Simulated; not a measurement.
# Band structure of WSeS

A single layer of WSeS with a hexagonal cell, 3.3 Å from its lowest to its highest nuclei; a = 3.252 Å in the plane. These bands were computed with PBE (a plane-wave cutoff of 420 eV and 8 × 8 × 1 k-points). Zero is the top of the valence band.

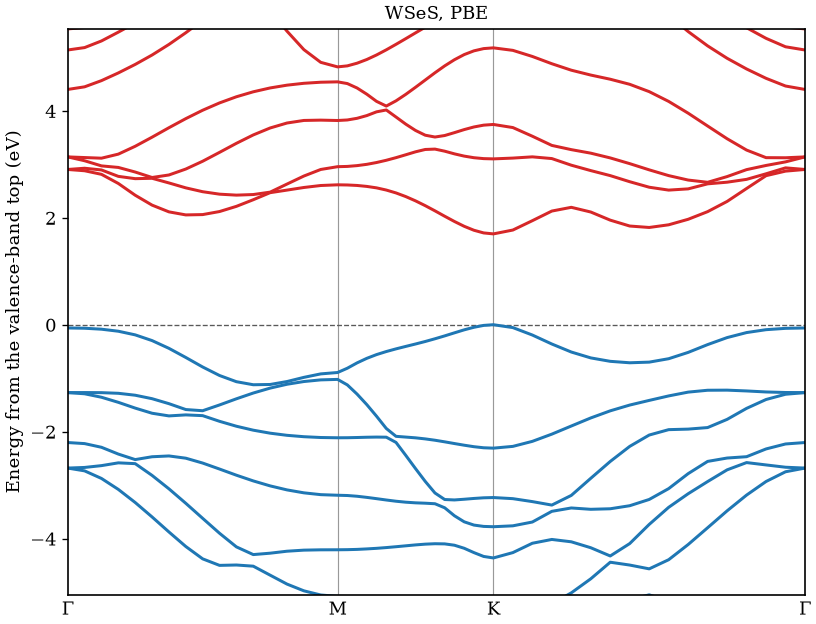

## Questions

1. Where on the path is the highest filled state?
2. Where does the lowest empty state lie?
3. Is the gap on this path direct, and how large is it?

## Answers

1. At K.
2. At K.
3. Direct, 1.70 eV.

PBE as a rule gives too small a gap, so the measured one is probably larger. Spin–orbit coupling is left out.

Cost of the run (SCF and bands, PBE, WSeS, 3 atoms, k-mesh 8×8×1, cutoff 420 eV): 5.4 s of wall time on 4 threads of Arm Neoverse V2, shared host.
